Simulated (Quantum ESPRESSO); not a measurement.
## Fields calculation, with input and output: SnSe (part 1 of 2)

The run: fields calculation of SnSe (Fm-3m, 2 atoms in the cell). Method and program: Kohn-Sham DFT of a periodic cell, optB88-vdW, PseudoDojo 0.5 SR PBE stringent, spin-polarised (Quantum ESPRESSO 7.5).

The structure derives from an entry of the Crystallography Open Database.

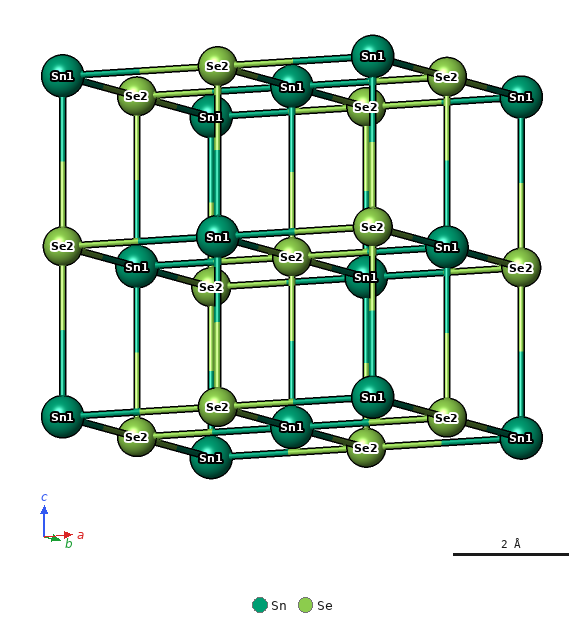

**Figure 1.** The input geometry (ball-and-stick view of the cell 4 times as large as that of the calculation, set on its symmetry axes, seen at an oblique angle; atoms are numbered from 1 in the order of the input). Near neighbours in the crystal (not all of them lie inside the picture): Sn has 6 Se at 3.01 Å; Se has 6 Sn at 3.01 Å.

## Input file
```
&CONTROL
  calculation = 'scf'
  prefix = 'pwscf'
  outdir = './tmp'
  pseudo_dir = './pseudo'
  tprnfor = .true.
  tstress = .true.
  disk_io = 'low'
/
&SYSTEM
  ibrav = 0
  nat = 2
  ntyp = 2
  ecutwfc = 104
  nbnd = 35
  input_dft = 'vdw-df-obk8'
  occupations = 'smearing'
  smearing = 'mv'
  degauss = 0.01469973
  nspin = 2
  starting_magnetization(1) = -0
  starting_magnetization(2) = 0
/
&ELECTRONS
  conv_thr = 4d-10
  electron_maxstep = 120
  mixing_beta = 0.3
/
ATOMIC_SPECIES
Sn   118.7100 Sn.upf
Se    78.9710 Se.upf
CELL_PARAMETERS angstrom
   0.0000000000    3.0100000000    3.0100000000
   3.0100000000    0.0000000000    3.0100000000
   3.0100000000    3.0100000000    0.0000000000
ATOMIC_POSITIONS angstrom
Sn     0.0000000000    0.0000000000    0.0000000000
Se     3.0100000000    3.0100000000    3.0100000000
K_POINTS automatic
4 4 4 0 0 0
```

## File pp_density.in
```
&INPUTPP
  prefix = 'pwscf'
  outdir = './tmp'
  filplot = 'density.dat'
  plot_num = 0
/
&PLOT
  nfile = 1
  filepp(1) = 'density.dat'
  iflag = 3
  output_format = 6
  fileout = 'density.cube'
/
```

## File pp_potential.in
```
&INPUTPP
  prefix = 'pwscf'
  outdir = './tmp'
  filplot = 'potential.dat'
  plot_num = 11
/
&PLOT
  nfile = 1
  filepp(1) = 'potential.dat'
  iflag = 3
  output_format = 6
  fileout = 'potential.cube'
/
```

## File pp_spin.in
```
&INPUTPP
  prefix = 'pwscf'
  outdir = './tmp'
  filplot = 'spin.dat'
  plot_num = 6
/
&PLOT
  nfile = 1
  filepp(1) = 'spin.dat'
  iflag = 3
  output_format = 6
  fileout = 'spin.cube'
/
```

## File pp_elf.in
```
&INPUTPP
  prefix = 'pwscf'
  outdir = './tmp'
  filplot = 'elf.dat'
  plot_num = 8
/
&PLOT
  nfile = 1
  filepp(1) = 'elf.dat'
  iflag = 3
  output_format = 6
  fileout = 'elf.cube'
/
```

Launch command:
```bash
OMP_NUM_THREADS=1 pw.x -in pw.in > pw.out
OMP_NUM_THREADS=1 pp.x -in pp_density.in > pp_density.out
OMP_NUM_THREADS=1 pp.x -in pp_potential.in > pp_potential.out
OMP_NUM_THREADS=1 pp.x -in pp_spin.in > pp_spin.out
OMP_NUM_THREADS=1 pp.x -in pp_elf.in > pp_elf.out
```

## The program's output
```
This program is part of the open-source Quantum ESPRESSO suite
     for quantum simulation of materials; please cite
         "P. Giannozzi et al., J. Phys.:Condens. Matter 21 395502 (2009);
         "P. Giannozzi et al., J. Phys.:Condens. Matter 29 465901 (2017);
         "P. Giannozzi et al., J. Chem. Phys. 152 154105 (2020);
          URL
     in publications or presentations arising from this work. More details at

     IMPORTANT: XC functional enforced from input :
     Exchange-correlation= VDW-DF-OBK8
                           (   1   4  23   0   1   0   0)
     Any further DFT definition will be discarded
     Please, verify this is what you really want

     Message from routine setup:
     using ibrav=0 with symmetry is DISCOURAGED, use correct ibrav instead

     G-vector sticks info
     --------------------
     sticks:   dense  smooth     PW     G-vecs:    dense   smooth      PW
     Sum        1867    1867    511                52537    52537    7799

     Using Slab Decomposition

     bravais-lattice index     =            0
     lattice parameter (alat)  =       8.0442  a.u.
     unit-cell volume          =     368.0663 (a.u.)^3
     number of atoms/cell      =            2
     number of atomic types    =            2
     number of electrons       =        46.00
     number of Kohn-Sham states=           35
     kinetic-energy cutoff     =     104.0000  Ry
     charge density cutoff     =     416.0000  Ry
     scf convergence threshold =      4.0E-10
     mixing beta               =       0.3000
     number of iterations used =            8  plain     mixing
     Exchange-correlation= VDW-DF-OBK8
                           (   1   4  23   0   1   0   0)

     celldm(1)=   8.044154  celldm(2)=   0.000000  celldm(3)=   0.000000
     celldm(4)=   0.000000  celldm(5)=   0.000000  celldm(6)=   0.000000

     crystal axes: (cart. coord. in units of alat)
               a(1) = (   0.000000   0.707107   0.707107 )
               a(2) = (   0.707107   0.000000   0.707107 )
               a(3) = (   0.707107   0.707107   0.000000 )

     reciprocal axes: (cart. coord. in units 2 pi/alat)
               b(1) = ( -0.707107  0.707107  0.707107 )
               b(2) = (  0.707107 -0.707107  0.707107 )
               b(3) = (  0.707107  0.707107 -0.707107 )

     PseudoPot. # 1 for Sn read from file:
     Sn.upf
     Pseudo is Norm-conserving + core correction, Zval = 22.0
     Generated using ONCVPSP code by D. R. Hamann
     Using radial grid of 1628 points,  6 beta functions with:
                l(1) =   0
                l(2) =   0
                l(3) =   1
                l(4) =   1
                l(5) =   2
                l(6) =   2

     PseudoPot. # 2 for Se read from file:
     Se.upf
     Pseudo is Norm-conserving + core correction, Zval = 24.0
     Generated using ONCVPSP code by D. R. Hamann
     Using radial grid of 1214 points,  6 beta functions with:
                l(1) =   0
                l(2) =   0
                l(3) =   1
                l(4) =   1
                l(5) =   2
                l(6) =   2

     atomic species   valence    mass     pseudopotential
     Sn               22.00   118.71000     Sn( 1.00)
     Se               24.00    78.97100     Se( 1.00)

     Starting magnetic structure
     atomic species   magnetization
     Sn             -0.000
     Se              0.000

     48 Sym. Ops., with inversion, found

   Cartesian axes

     site n.     atom                  positions (alat units)
         1        Sn     tau(   1) = (   0.0000000   0.0000000   0.0000000  )
         2        Se     tau(   2) = (   0.7071068   0.7071068   0.7071068  )

     number of k points=     8  Marzari-Vanderbilt smearing, width (Ry)=  0.0147
                       cart. coord. in units 2pi/alat
        k(    1) = (   0.0000000   0.0000000   0.0000000), wk =   0.0156250
        k(    2) = (   0.1767767   0.1767767  -0.1767767), wk =   0.1250000
        k(    3) = (  -0.3535534  -0.3535534   0.3535534), wk =   0.0625000
        k(    4) = (   0.3535534   0.0000000   0.0000000), wk =   0.0937500
        k(    5) = (  -0.1767767  -0.5303301   0.5303301), wk =   0.3750000
        k(    6) = (   0.0000000  -0.3535534   0.3535534), wk =   0.1875000
        k(    7) = (  -0.7071068   0.0000000   0.0000000), wk =   0.0468750
        k(    8) = (  -0.7071068   0.3535534   0.0000000), wk =   0.0937500

     Dense  grid:    52537 G-vectors     FFT dimensions: (  54,  54,  54)

     Check: negative core charge=   -0.000019
     Generating pointlists ...
     new r_m :   0.2917 (alat units)  2.3463 (a.u.) for type    1
     new r_m :   0.2917 (alat units)  2.3463 (a.u.) for type    2

     Initial potential from superposition of free atoms

     starting charge      45.9984, renormalised to      46.0000

     %%%%%%%%%%%%%%%%%%%%%%%%%%%%%%%%%%%%%%%%%%%%%%%%%%%%%%%%%%%%%%%%%%%%%%%%
     %                                                                      %
     % You are using vdW-DF, which was implemented by the Thonhauser group. %
     % Please cite the following two papers that made this development      %
     % possible and the two reviews that describe the various versions:     %
     %                                                                      %
     %   T. Thonhauser et al., PRL 115, 136402 (2015).                      %
     %   T. Thonhauser et al., PRB 76, 125112 (2007).                       %
     %   K. Berland et al., Rep. Prog. Phys. 78, 066501 (2015).             %
     %   D.C. Langreth et al., J. Phys.: Condens. Matter 21, 084203 (2009). %
     %                                                                      %
     % If you are calculating stress with vdW-DF, please also cite:         %
     %                                                                      %
     %   R. Sabatini et al., J. Phys.: Condens. Matter 24, 424209 (2012).   %
     %   C.M. Frostenson et al., Electr. Struct. 4, 014001 (2022).          %
     %                                                                      %
     %%%%%%%%%%%%%%%%%%%%%%%%%%%%%%%%%%%%%%%%%%%%%%%%%%%%%%%%%%%%%%%%%%%%%%%%

     %%%%%%%%%%%%%%%%%%%%%%%%%%%%%%%%%%%%%%%%%%%%%%%%%%%%%%%%%%%%%%%%%%%%%%%%
     %                                                                      %
     %  vdW-DF NEWS:                                                        %
     %                                                                      %
     %  * vdW-DF3 is now available. DOI: 10.1021/acs.jctc.0c00471           %
     %    use with input_dft = 'vdW-DF3-opt1' or 'vdW-DF3-opt2'             %
     %                                                                      %
     %  * Unscreened and range-separated hybrid vdW-DF-cx functionals       %
     %    DOI: 10.1063/1.4986522 and 10.1088/1361-648X/ac2ad2               %
     %    use with input_dft = 'vdW-DF-cx0'    and 'vdW-DF-ahcx'            %
     %  * Unscreened and range-separated hybrid vdW-DF2-b86r functionals    %
     %    DOI: 10.1063/1.4986522 and DOI: 10.1103/PhysRevX.12.041003        %
     %    use with input_dft = 'vdW-DF2-br0' and 'vdW-DF2-ahbr'             %
     %                                                                      %
     %%%%%%%%%%%%%%%%%%%%%%%%%%%%%%%%%%%%%%%%%%%%%%%%%%%%%%%%%%%%%%%%%%%%%%%%

     Starting wfcs are   26 randomized atomic wfcs +    9 random wfcs

     Self-consistent Calculation

     iteration #  1     ecut=   104.00 Ry     beta= 0.30
     Davidson diagonalization with overlap
     ethr =  1.00E-02,  avg # of iterations =  5.7

     Threshold (ethr) on eigenvalues was too large:
     Diagonalizing with lowered threshold

     Davidson diagonalization with overlap
     ethr =  1.39E-04,  avg # of iterations =  3.0

     total energy              =   -1120.07122791 Ry
     estimated scf accuracy    <       0.06427213 Ry

     total magnetization       =    -0.00 Bohr mag/cell
     absolute magnetization    =     0.00 Bohr mag/cell

     iteration #  2     ecut=   104.00 Ry     beta= 0.30
     Davidson diagonalization with overlap
     ethr =  1.40E-04,  avg # of iterations =  1.6

     total energy              =   -1120.07646743 Ry
     estimated scf accuracy    <       0.00611410 Ry

     total magnetization       =    -0.00 Bohr mag/cell
     absolute magnetization    =     0.00 Bohr mag/cell

     iteration #  3     ecut=   104.00 Ry     beta= 0.30
     Davidson diagonalization with overlap
     ethr =  1.33E-05,  avg # of iterations =  2.5

     total energy              =   -1120.07686671 Ry
     estimated scf accuracy    <       0.00103204 Ry

     total magnetization       =    -0.00 Bohr mag/cell
     absolute magnetization    =     0.00 Bohr mag/cell

     iteration #  4     ecut=   104.00 Ry     beta= 0.30
     Davidson diagonalization with overlap
     ethr =  2.24E-06,  avg # of iterations =  2.6

     total energy              =   -1120.07702386 Ry
     estimated scf accuracy    <       0.00007272 Ry

     total magnetization       =    -0.00 Bohr mag/cell
     absolute magnetization    =     0.00 Bohr mag/cell

     iteration #  5     ecut=   104.00 Ry     beta= 0.30
     Davidson diagonalization with overlap
     ethr =  1.58E-07,  avg # of iterations =  2.0

     total energy              =   -1120.07703036 Ry
     estimated scf accuracy    <       0.00001486 Ry

     total magnetization       =    -0.00 Bohr mag/cell
     absolute magnetization    =     0.00 Bohr mag/cell

     iteration #  6     ecut=   104.00 Ry     beta= 0.30
     Davidson diagonalization with overlap
     ethr =  3.23E-08,  avg # of iterations =  2.0

     total energy              =   -1120.07703218 Ry
     estimated scf accuracy    <       0.00000029 Ry

     total magnetization       =    -0.00 Bohr mag/cell
     absolute magnetization    =     0.00 Bohr mag/cell

     iteration #  7     ecut=   104.00 Ry     beta= 0.30
     Davidson diagonalization with overlap
     ethr =  6.33E-10,  avg # of iterations =  2.0

     total energy              =   -1120.07703228 Ry
     estimated scf accuracy    <       0.00000008 Ry

     total magnetization       =    -0.00 Bohr mag/cell
     absolute magnetization    =     0.00 Bohr mag/cell

     iteration #  8     ecut=   104.00 Ry     beta= 0.30
     Davidson diagonalization with overlap
     ethr =  1.78E-10,  avg # of iterations =  2.0

     total energy              =   -1120.07703229 Ry
     estimated scf accuracy    <       0.00000001 Ry

     total magnetization       =     0.00 Bohr mag/cell
     absolute magnetization    =     0.00 Bohr mag/cell

     iteration #  9     ecut=   104.00 Ry     beta= 0.30
     Davidson diagonalization with overlap
     ethr =  2.19E-11,  avg # of iterations =  2.0

     total energy              =   -1120.07703229 Ry
     estimated scf accuracy    <          1.8E-09 Ry

     total magnetization       =     0.00 Bohr mag/cell
     absolute magnetization    =     0.00 Bohr mag/cell

     iteration # 10     ecut=   104.00 Ry     beta= 0.30
     Davidson diagonalization with overlap
     ethr =  3.92E-12,  avg # of iterations =  2.0

     Magnetic moment per site  (integrated on atomic sphere of radius R)
     atom   1 (R=0.292)  charge= 19.9196  magn=  0.0000
     atom   2 (R=0.292)  charge= 22.9349  magn= -0.0000

     End of self-consistent calculation

 ------ SPIN UP ------------

          k = 0.0000 0.0000 0.0000 (  6615 PWs)   bands (ev):

  -196.6553-136.3298-136.3298-136.3298-119.0465 -74.8705 -74.8705 -74.8705
   -36.8090 -36.8090 -36.8072 -36.8072 -36.8072 -11.1404 -11.1404 -11.1404
   -11.1402 -11.1402  -3.3858   5.3266   8.3591   8.3591   8.3591  14.8017
    14.8017  14.8017  16.6347  16.6347  16.6347  18.9302  18.9302  19.0972
    19.9741  31.5612  31.5612

          k = 0.1768 0.1768-0.1768 (  6573 PWs)   bands (ev):

  -196.6553-136.3298-136.3298-136.3298-119.0465 -74.8705 -74.8705 -74.8705
   -36.8090 -36.8090 -36.8071 -36.8071 -36.8071 -11.1442 -11.1442 -11.1392
   -11.1341 -11.1341  -2.9970   3.7524   8.4504   8.4504   9.5270  12.6983
    13.0063  13.0063  16.9155  17.9531  17.9531  22.0317  22.0317  22.2202
    23.0797  26.7475  26.9033

          k =-0.3536-0.3536 0.3536 (  6586 PWs)   bands (ev):

  -196.6553-136.3298-136.3298-136.3298-119.0465 -74.8705 -74.8705 -74.8705
   -36.8090 -36.8090 -36.8071 -36.8071 -36.8071 -11.1482 -11.1482 -11.1380
   -11.1278 -11.1278  -2.4933   2.4869   8.6121   8.6121  10.6131  11.0293
    11.8384  11.8384  18.9769  20.8280  20.9914  20.9914  21.8879  21.8879
    27.1014  27.1014  28.4102

          k = 0.3536 0.0000 0.0000 (  6606 PWs)   bands (ev):

  -196.6553-136.3298-136.3298-136.3298-119.0465 -74.8705 -74.8705 -74.8705
   -36.8090 -36.8090 -36.8072 -36.8071 -36.8071 -11.1518 -11.1436 -11.1365
   -11.1320 -11.1320  -2.8695   4.0304   7.5876   7.5876   8.8567  12.6448
    14.7343  14.9641  14.9641  19.7212  19.8471  19.8471  20.5562  22.9847
    25.4728  26.6014  26.6015

          k =-0.1768-0.5303 0.5303 (  6600 PWs)   bands (ev):

  -196.6553-136.3298-136.3298-136.3298-119.0465 -74.8705 -74.8705 -74.8705
   -36.8090 -36.8089 -36.8071 -36.8070 -36.8070 -11.1570 -11.1400 -11.1399
   -11.1291 -11.1262  -2.3719   3.1876   6.5966   7.5869   8.3853  13.2765
    13.8028  14.7997  16.1224  20.6332  21.4637  22.1680  22.5124  24.2736
    24.4819  26.1766  27.5559

          k = 0.0000-0.3536 0.3536 (  6585 PWs)   bands (ev):

  -196.6553-136.3298-136.3298-136.3298-119.0465 -74.8705 -74.8705 -74.8705
   -36.8090 -36.8090 -36.8071 -36.8071 -36.8071 -11.1494 -11.1443 -11.1357
   -11.1315 -11.1311  -2.5346   3.1244   6.6363   8.4855   9.9204  11.7407
    12.2998  14.8218  18.1610  18.4572  19.9520  21.0778  22.1628  26.4196
    26.7535  26.8841  26.9049

          k =-0.7071 0.0000 0.0000 (  6526 PWs)   bands (ev):

  -196.6553-136.3298-136.3298-136.3298-119.0465 -74.8705 -74.8705 -74.8705
   -36.8090 -36.8089 -36.8072 -36.8070 -36.8070 -11.1681 -11.1467 -11.1329
   -11.1233 -11.1233  -2.2310   4.4355   5.1714   6.9543   6.9543  13.8267
    15.8042  15.8042  16.4328  21.1905  22.2935  23.3558  23.3558  23.5966
    24.5025  25.5139  26.1707

          k =-0.7071 0.3536 0.0000 (  6620 PWs)   bands (ev):

  -196.6553-136.3298-136.3298-136.3298-119.0465 -74.8705 -74.8705 -74.8705
   -36.8090 -36.8089 -36.8071 -36.8071 -36.8070 -11.1593 -11.1393 -11.1352
   -11.1352 -11.1233  -2.2041   3.5817   5.9213   5.9213   9.6928  12.0556
    15.3539  15.3539  17.8507  17.8507  21.9878  23.5122  23.6723  24.6461
    24.6461  26.0812  26.6236

 ------ SPIN DOWN ----------

          k = 0.0000 0.0000 0.0000 (  6615 PWs)   bands (ev):
```

The Quantum ESPRESSO run behind this (2 atoms in its input) took 6.6 min (wall time) on one thread of Arm Neoverse V1. The host was shared with other jobs, which can slow a run.
